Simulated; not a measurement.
# Vibrational spectrum of crystalline YRh₃B

YRh₃B in the cubic space group Pm3̄m; a = 4.149 Å. Frequencies computed with PBEsol by linear response on a 4 × 4 × 4 mesh of wavevectors (a plane-wave cutoff of 420 eV and 8 × 8 × 8 k-points), at the computed lattice constants. The density of states beside it is slightly smoothed.

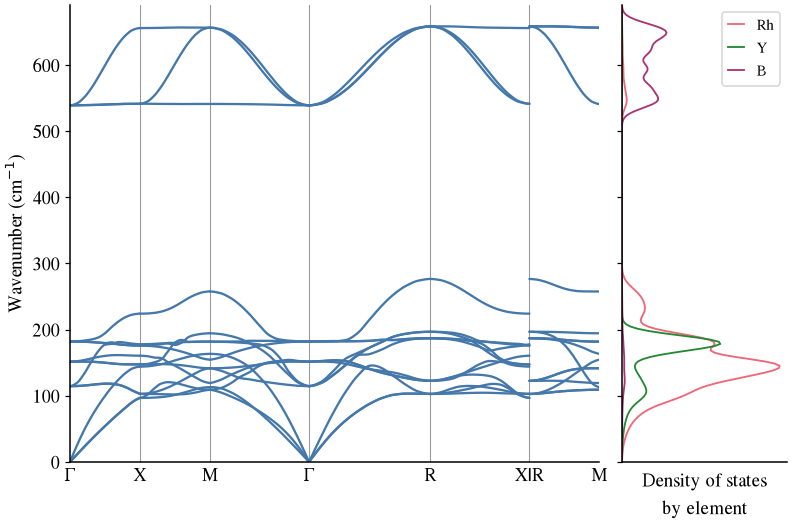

## Read from the plot

1. What do the slopes of the acoustic branches at Γ tell?
2. What is the widest gap in the spectrum on these lines?
3. What is the highest frequency on the path, in cm⁻¹ and in THz?
4. Which of the acoustic branches coincide along a line from Γ?

## Answers

1. The slopes of the acoustic branches next to Γ give speeds of sound towards X of 2.8 km/s for the two transverse waves and 6.2 km/s for the longitudinal one.
2. It runs from 277 to 539 cm⁻¹, with 12 branches below it.
3. 658 cm⁻¹, which is 19.74 THz.
4. Along Γ–X, for example, the two lowest branches coincide: they are the transverse acoustic pair, which reaches 96.8 cm⁻¹ at X.

Under the gap Rh carries about 75 % of the kinetic energy, over it B carries about 95 %.

The run (DFPT phonons, PBEsol, YBRh3, 5 atoms, k-mesh 8×8×8, cutoff 420 eV, q-mesh 4×4×4) took 24 min on 4 threads of Arm Neoverse V1, shared host.
